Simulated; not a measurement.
**Molecular dynamics, with input and output: C2H9NOSi (part 1 of 3)**

The run: molecular dynamics of C2H9NOSi. Method and program: RKS PBE-d3bj/def2-SVP.

The geometry comes from this level: PBE0-D4/def2-TZVP. Figures and captions count atoms from 1; the log counts them from 0 in places.

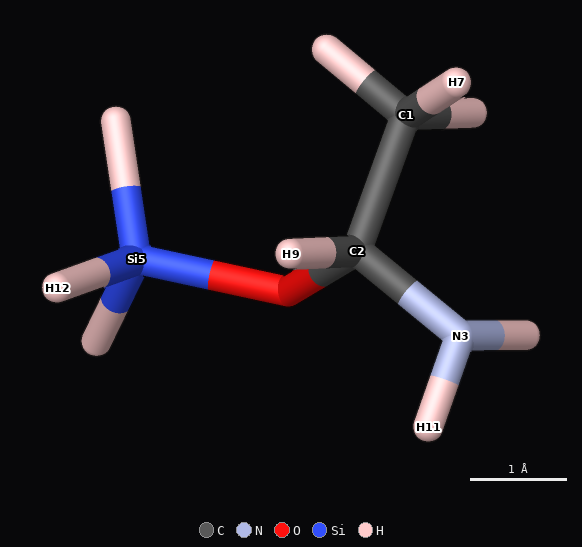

Fig. 1: The structure as given in the input (stick view, seen at a tilt; atoms are numbered from 1 in the order of the input). Bond lengths as drawn: C–C 1.51 Å, C–H 1.09 to 1.10 Å, C–N 1.42 Å, C–O 1.44 Å, H–N 1.01 Å, H–Si 1.48 to 1.49 Å and O–Si 1.64 Å.

Results in brief:

- outcome: finished
- mean temperature over the second half: 510 K
- trajectory: 30 steps, 30 fs
- ensemble: nve
- temperature in the input: 1000 K
- time step: 1 fs
- potential energy (last step): −13617.4231 eV
- mean-field energy (last step): −13617.1451 eV
- dispersion energy (last step): −0.2781 eV
- SCF solution under orbital rotations (last step): stable
- largest force (length of the vector) (last step): 2.781 eV/Å
- dipole moment (last step): 1.11 D
- hardware: 4 threads of AMD EPYC, 15 GiB of memory available, shared host
- wall time: 19 s (CPU time 67 s)
- peak memory: 0.18 GiB

So short a trajectory is not equilibrated.

Input file:
```yaml
crystal:
  periodic: [false, false, false]
  atoms:
    - {symbol: C, position_ang: [-1.132325, 0.717333, 0.832391]}
    - {symbol: C, position_ang: [0.263731, 0.174426, 0.622257]}
    - {symbol: N, position_ang: [1.228984, 1.032933, 1.219527]}
    - {symbol: O, position_ang: [0.513419, 0.014854, -0.782977]}
    - {symbol: Si, position_ang: [0.060997, -1.293738, -1.664003]}
    - {symbol: H, position_ang: [-1.222181, 1.699408, 0.360333]}
    - {symbol: H, position_ang: [-1.341273, 0.817603, 1.897943]}
    - {symbol: H, position_ang: [-1.878947, 0.058391, 0.385895]}
    - {symbol: H, position_ang: [0.358823, -0.812041, 1.096614]}
    - {symbol: H, position_ang: [1.170974, 1.962122, 0.819503]}
    - {symbol: H, position_ang: [2.166212, 0.685041, 1.063303]}
    - {symbol: H, position_ang: [0.455589, -2.549506, -0.962976]}
    - {symbol: H, position_ang: [0.754192, -1.192046, -2.969563]}
    - {symbol: H, position_ang: [-1.411096, -1.344080, -1.889646]}
basis:
  gaussian: {orbitals: def2-SVP}
hamiltonian: {xc: {name: PBE}, dispersion: d3bj}
md: {timestep: 1 fs, n_steps: 30, ensemble: nve, temperature: 1000, initial_velocities: maxwell_boltzmann, seed: 403}
```

Launched with:
```bash
dft run in.yaml --threads 4 --pin off --events-out ev --progress --plain --max-ram 10444MiB
```

Output:
```
Functional definition: PBE
  name "PBE"
  cite "Perdew, Burke & Ernzerhof, Phys. Rev. Lett. 77, 3865 (1996) doi:10.1103/PhysRevLett.77.3865"
  parent pbe
  parameter kappa = 0.804
  parameter beta = 0.06672455060314922
  exchange = pbe_x(kappa = kappa, mu = beta*pi^2/3)
  correlation = pbe_c(beta = beta)
1349 factors; their error is unknown
mean field evaluation 1: about -13606.1882 eV, gradient 7.4e1 eV
mean field evaluation 2: about -13569.1711 eV, gradient 1.5e2 eV
mean field evaluation 4: about -13617.7177 eV, gradient 1.3e1 eV
mean field evaluation 8: about -13618.0689 eV, gradient 2.4e-1 eV
mean field evaluation 16: about -13617.9830 eV, gradient 2.6e-3 eV
mean field -13617.98297327 eV, -500.4516436671 hartree, gradient 4.8e-5 eV, S^2 0.000000; 0 other end points of the search recorded, 0 dependent functions left out
the calculation of the forces begins
reference -13617.98301316 eV, -500.4516451331 hartree; 25, 25 occupied and 94, 94 virtual orbitals, 1349 factors
md step     0: t =     0.00 fs  T =  1000.0 K  F+E_penalty+E_count = -13618.26762658 eV  E_kin = 1.551120 eV  conserved = -13616.71650660 eV  (29 SCF iters)
these checks for a lower state are left out or cut short: starts, cluster_reference, orbital_swaps, neighbouring_geometries, increment
1349 factors; their error is unknown
mean field -13617.87027493 eV, -500.4475020796 hartree, gradient 1.4e-5 eV, S^2 0.000000; 0 other end points of the search recorded, 0 dependent functions left out
the calculation of the forces begins
reference -13617.87031469 eV, -500.4475035407 hartree; 25, 25 occupied and 94, 94 virtual orbitals, 1349 factors
md step     1: t =     1.00 fs  T =   932.7 K  F+E_penalty+E_count = -13618.15578880 eV  E_kin = 1.446658 eV  conserved = -13616.70913107 eV  (30 SCF iters, 3 dispersion substeps)
[... from here on the SCF iterations and repeated set-up lines of each step are left out, up to the last step ...]
md step     2: t =     2.00 fs  T =   801.2 K  F+E_penalty+E_count = -13617.94427973 eV  E_kin = 1.242776 eV  conserved = -13616.70150342 eV  (29 SCF iters, 3 dispersion substeps)
md step     3: t =     3.00 fs  T =   671.9 K  F+E_penalty+E_count = -13617.74408698 eV  E_kin = 1.042146 eV  conserved = -13616.70194122 eV  (30 SCF iters, 3 dispersion substeps)
md step     4: t =     4.00 fs  T =   551.8 K  F+E_penalty+E_count = -13617.55858708 eV  E_kin = 0.855840 eV  conserved = -13616.70274723 eV  (30 SCF iters, 3 dispersion substeps)
md step     5: t =     5.00 fs  T =   437.2 K  F+E_penalty+E_count = -13617.37773402 eV  E_kin = 0.678223 eV  conserved = -13616.69951122 eV  (31 SCF iters, 3 dispersion substeps)
md step     6: t =     6.00 fs  T =   353.4 K  F+E_penalty+E_count = -13617.24476617 eV  E_kin = 0.548235 eV  conserved = -13616.69653154 eV  (31 SCF iters, 3 dispersion substeps)
md step     7: t =     7.00 fs  T =   326.1 K  F+E_penalty+E_count = -13617.20276148 eV  E_kin = 0.505862 eV  conserved = -13616.69689937 eV  (31 SCF iters, 3 dispersion substeps)
md step     8: t =     8.00 fs  T =   352.5 K  F+E_penalty+E_count = -13617.24684776 eV  E_kin = 0.546736 eV  conserved = -13616.70011213 eV  (30 SCF iters, 3 dispersion substeps)
md step     9: t =     9.00 fs  T =   403.4 K  F+E_penalty+E_count = -13617.32954262 eV  E_kin = 0.625729 eV  conserved = -13616.70381364 eV  (30 SCF iters, 3 dispersion substeps)
md step    10: t =    10.00 fs  T =   447.2 K  F+E_penalty+E_count = -13617.39852961 eV  E_kin = 0.693661 eV  conserved = -13616.70486895 eV  (30 SCF iters, 3 dispersion substeps)
md step    11: t =    11.00 fs  T =   475.5 K  F+E_penalty+E_count = -13617.44080311 eV  E_kin = 0.737604 eV  conserved = -13616.70319942 eV  (29 SCF iters, 3 dispersion substeps)
md step    12: t =    12.00 fs  T =   503.9 K  F+E_penalty+E_count = -13617.48271322 eV  E_kin = 0.781643 eV  conserved = -13616.70106980 eV  (30 SCF iters, 3 dispersion substeps)
md step    13: t =    13.00 fs  T =   551.6 K  F+E_penalty+E_count = -13617.55636420 eV  E_kin = 0.855674 eV  conserved = -13616.70069029 eV  (29 SCF iters, 3 dispersion substeps)
md step    14: t =    14.00 fs  T =   617.5 K  F+E_penalty+E_count = -13617.66266024 eV  E_kin = 0.957876 eV  conserved = -13616.70478465 eV  (30 SCF iters, 3 dispersion substeps)
md step    15: t =    15.00 fs  T =   666.6 K  F+E_penalty+E_count = -13617.74255883 eV  E_kin = 1.033968 eV  conserved = -13616.70859058 eV  (31 SCF iters, 3 dispersion substeps)
md step    16: t =    16.00 fs  T =   665.3 K  F+E_penalty+E_count = -13617.73949101 eV  E_kin = 1.031906 eV  conserved = -13616.70758484 eV  (31 SCF iters, 3 dispersion substeps)
md step    17: t =    17.00 fs  T =   616.7 K  F+E_penalty+E_count = -13617.66114853 eV  E_kin = 0.956639 eV  conserved = -13616.70450971 eV  (31 SCF iters, 3 dispersion substeps)
md step    18: t =    18.00 fs  T =   546.2 K  F+E_penalty+E_count = -13617.54918548 eV  E_kin = 0.847205 eV  conserved = -13616.70198066 eV  (31 SCF iters, 3 dispersion substeps)
md step    19: t =    19.00 fs  T =   480.0 K  F+E_penalty+E_count = -13617.44380362 eV  E_kin = 0.744541 eV  conserved = -13616.69926251 eV  (30 SCF iters, 3 dispersion substeps)
md step    20: t =    20.00 fs  T =   445.3 K  F+E_penalty+E_count = -13617.38810684 eV  E_kin = 0.690678 eV  conserved = -13616.69742911 eV  (31 SCF iters, 3 dispersion substeps)
md step    21: t =    21.00 fs  T =   455.6 K  F+E_penalty+E_count = -13617.40704877 eV  E_kin = 0.706633 eV  conserved = -13616.70041569 eV  (31 SCF iters, 3 dispersion substeps)
md step    22: t =    22.00 fs  T =   485.7 K  F+E_penalty+E_count = -13617.45840416 eV  E_kin = 0.753391 eV  conserved = -13616.70501311 eV  (31 SCF iters, 3 dispersion substeps)
md step    23: t =    23.00 fs  T =   501.2 K  F+E_penalty+E_count = -13617.48136585 eV  E_kin = 0.777411 eV  conserved = -13616.70395501 eV  (31 SCF iters, 3 dispersion substeps)
md step    24: t =    24.00 fs  T =   507.3 K  F+E_penalty+E_count = -13617.48899837 eV  E_kin = 0.786879 eV  conserved = -13616.70211914 eV  (31 SCF iters, 3 dispersion substeps)
md step    25: t =    25.00 fs  T =   515.6 K  F+E_penalty+E_count = -13617.50520033 eV  E_kin = 0.799722 eV  conserved = -13616.70547801 eV  (32 SCF iters, 3 dispersion substeps)
md step    26: t =    26.00 fs  T =   504.5 K  F+E_penalty+E_count = -13617.48943015 eV  E_kin = 0.782519 eV  conserved = -13616.70691145 eV  (31 SCF iters, 3 dispersion substeps)
md step    27: t =    27.00 fs  T =   463.7 K  F+E_penalty+E_count = -13617.42268185 eV  E_kin = 0.719306 eV  conserved = -13616.70337593 eV  (31 SCF iters, 3 dispersion substeps)
md step    28: t =    28.00 fs  T =   422.4 K  F+E_penalty+E_count = -13617.35435259 eV  E_kin = 0.655119 eV  conserved = -13616.69923352 eV  (31 SCF iters, 3 dispersion substeps)
md step    29: t =    29.00 fs  T =   418.2 K  F+E_penalty+E_count = -13617.34619716 eV  E_kin = 0.648635 eV  conserved = -13616.69756205 eV  (31 SCF iters, 3 dispersion substeps)
these checks for a lower state are left out or cut short: starts, cluster_reference, orbital_swaps, neighbouring_geometries, increment
1349 factors; their error is unknown
mean field -13617.14501674 eV, -500.4208493328 hartree, gradient 2.4e-5 eV, S^2 0.000000; 0 other end points of the search recorded, 0 dependent functions left out
the calculation of the forces begins
reference -13617.14505739 eV, -500.4208508265 hartree; 25, 25 occupied and 94, 94 virtual orbitals, 1349 factors
1349 factors; their error is unknown
mean field evaluation 256: about -13615.4852 eV, gradient 2.8e1 eV
mean field -13617.14501674 eV, -500.4208493328 hartree, gradient 3.4e-5 eV, S^2 0.000000; 1 other end points of the search recorded, 0 dependent functions left out
the calculation of the forces begins
reference -13617.14505739 eV, -500.4208508265 hartree; 25, 25 occupied and 94, 94 virtual orbitals, 1349 factors
md step    30: t =    30.00 fs  T =   466.5 K  F+E_penalty+E_count = -13617.42310227 eV  E_kin = 0.723660 eV  conserved = -13616.69944187 eV  (30 SCF iters, 3 dispersion substeps)
```

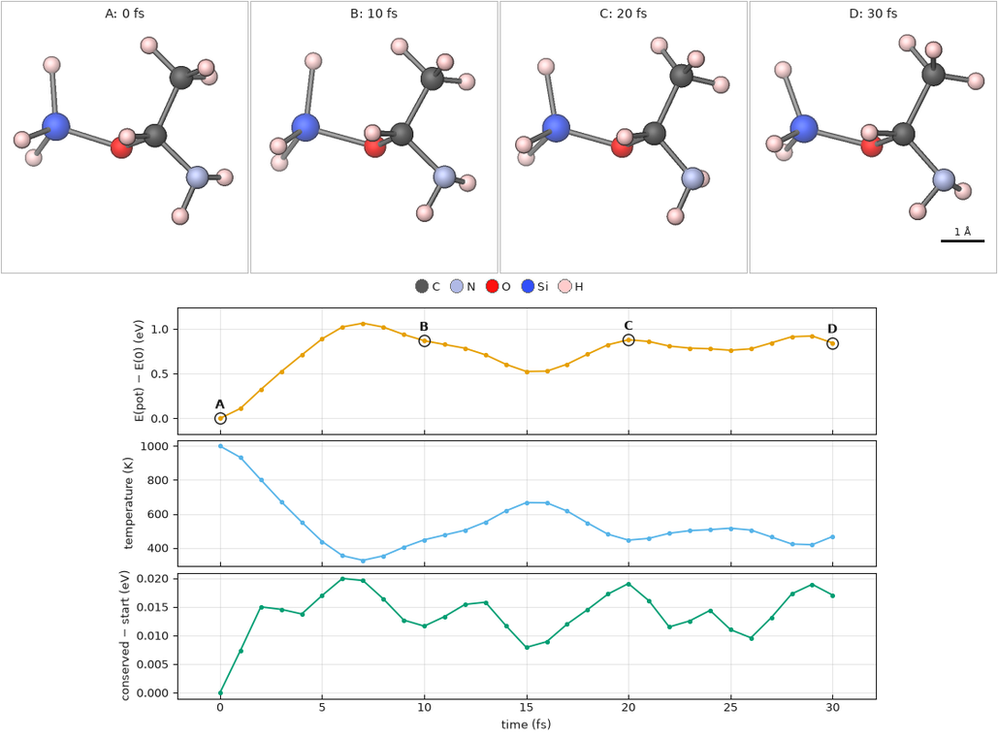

Fig. 2: Frames of the molecular dynamics (ball-and-stick, seen at a tilt) above the curves, on which the letters mark them. The trajectory kept here has 31 frames over 30 fs. The temperature starts at 1000 K, ranges from 326 to 1000 K and averages 510 K over the second half. The potential energy ends 0.845 eV above its first value. The conserved quantity stays within 0.02 eV. After an unweighted best fit of the last frame on the first, the root-mean-square displacement is 0.35 Å, and H6 has moved furthest (0.69 Å).

```
Total energy: -13617.42314292 eV, -500.4310702814 hartree
Atom 0 at    -1.210701     0.775235     0.909841 Å, force    -0.439444    -2.362718    -1.400209 eV/Å
Atom 1 at     0.231715     0.162211     0.642820 Å, force    -0.923655     1.391885    -1.293515 eV/Å
Atom 2 at     1.294991     1.000689     1.185933 Å, force    -1.743203    -1.636383     0.714130 eV/Å
Atom 3 at     0.465831     0.114719    -0.890078 Å, force    -0.561366     0.162351     2.076511 eV/Å
Atom 4 at     0.107460    -1.327400    -1.621949 Å, force    -1.100065     0.583120    -1.737076 eV/Å
Atom 5 at    -1.100285     1.839933     1.045721 Å, force    -0.220452     0.930627     0.001116 eV/Å
Atom 6 at    -1.735190     0.308577     1.783551 Å, force     0.637091     0.319973     0.096020 eV/Å
Atom 7 at    -1.970057     0.490823     0.053211 Å, force     1.432204     0.739183     1.007213 eV/Å
Atom 8 at     0.266455    -0.922190     0.988158 Å, force     0.330060     0.911590     0.126516 eV/Å
Atom 9 at     1.499639     1.812453     0.615090 Å, force    -0.337826     0.444886    -0.540579 eV/Å
Atom 10 at     2.070921     0.384043     1.085210 Å, force     1.675860    -0.405375     0.113324 eV/Å
Atom 11 at     0.549151    -2.470237    -0.905108 Å, force     0.842360    -1.292917     0.989557 eV/Å
Atom 12 at     0.616205    -1.149107    -2.974636 Å, force     0.845274    -0.091842    -0.725855 eV/Å
Atom 13 at    -1.285613    -1.712902    -2.062648 Å, force    -0.436838     0.305620     0.572846 eV/Å
Dipole moment:     0.078644    -0.015945     0.216670 e Å
```

Trajectory as extended XYZ (Å, eV, eV/Å), 31 frames, from step=0 to step=30:
```
14
Properties=species:S:1:pos:R:3:forces:R:3 step=0 time_fs=0.0 energy=-13618.26763 temperature=1000.0
C    -1.1323    0.7173    0.8324    0.1543  -0.1285   0.0129
C     0.2637    0.1744    0.6223    0.1249   0.4214   0.0639
N     1.2290    1.0329    1.2195   -0.3665  -0.2036   0.5684
O     0.5134    0.0149   -0.7830    0.4044   0.8367   0.1273
Si    0.0610   -1.2937   -1.6640   -0.2383  -0.6306  -0.4726
H    -1.2222    1.6994    0.3603   -0.0537   0.4817  -0.2413
H    -1.3413    0.8176    1.8979   -0.1281   0.0657   0.5316
H    -1.8789    0.0584    0.3859   -0.4000  -0.3099  -0.2169
H     0.3588   -0.8120    1.0966    0.0331  -0.5474   0.2648
H     1.1710    1.9621    0.8195   -0.0074   0.5691  -0.2713
H     2.1662    0.6850    1.0633    0.5849  -0.1961  -0.1189
H     0.4556   -2.5495   -0.9630    0.0932  -0.3169   0.1410
H     0.7542   -1.1920   -2.9696    0.1446   0.0000  -0.3010
H    -1.4111   -1.3441   -1.8896   -0.3455  -0.0416  -0.0879
14
Properties=species:S:1:pos:R:3:forces:R:3 step=1 time_fs=1.0 energy=-13618.15579 temperature=932.7
C    -1.1287    0.7199    0.8315    0.7144   0.9893   0.3745
C     0.2622    0.1599    0.6170   -0.0868   1.2297   0.3796
N     1.2256    1.0351    1.2059   -0.7233  -0.9517   1.0839
O     0.5097    0.0239   -0.7702    0.4269   0.3542  -0.6703
Si    0.0606   -1.2929   -1.6648    0.8836  -0.8305  -0.2745
H    -1.2049    1.7373    0.3725   -0.0478  -0.3084   0.1264
H    -1.3701    0.7717    1.8978    0.0345   0.2028   0.4374
H    -1.8480    0.0737    0.3973   -1.2735  -0.9135  -0.8987
H     0.3354   -0.8277    1.0866    0.1646  -0.5757   0.3805
H     1.1949    1.9576    0.8178   -0.1171   0.9617  -0.5681
H     2.1378    0.6526    1.0651    1.2181  -0.2703  -0.1536
H     0.4915   -2.5682   -0.9256   -0.1526   0.2482  -0.2221
H     0.8011   -1.2108   -2.9909   -0.2685  -0.0036   0.2699
H    -1.3936   -1.3169   -1.8353   -0.7726  -0.1323  -0.2648
```
